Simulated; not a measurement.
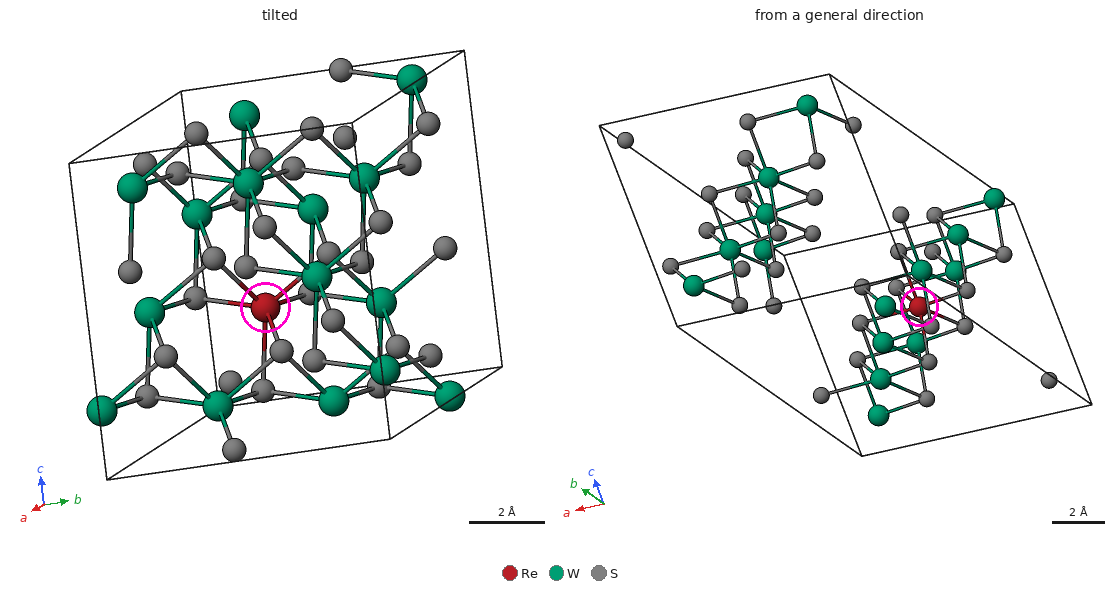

The figure gives a ball-and-stick picture of the atoms, viewed slightly off an axis and from a general direction. One supercell is outlined, and atoms on its boundary appear in each equivalent place. The host is WS$_{2}$, in a cell of 39 sites, and the cell carries a charge of +1. A ring marks the defect's site.

Question: What kind of defect was put in?

Answer: Rhenium on a tungsten site (a substitutional impurity). It is bonded to six S in a trigonal prismatic arrangement at about 2.4 Å. Not all metal-metal contacts are counted.

Electronic-structure method: DFT PBE, scalar-relativistic, plane waves, PAW. Parameters: a basis cut at 420 eV, the zone sampled with 2×2×2 points, Gaussian smearing of 0.01 eV, collinear spins.

Question: Is the defect magnetic?

Answer: No net moment.

The atoms were relaxed in the host's cell with DFT PBE, scalar-relativistic, plane waves, PAW.

Time and hardware: the PBE relaxation behind this (39 atoms in its input) needed 59 s of wall time on 4 threads of AMD EPYC 9R45 (Zen 5), with a peak memory of 3.8 GiB. The machine was shared with other jobs. The program was a development build.
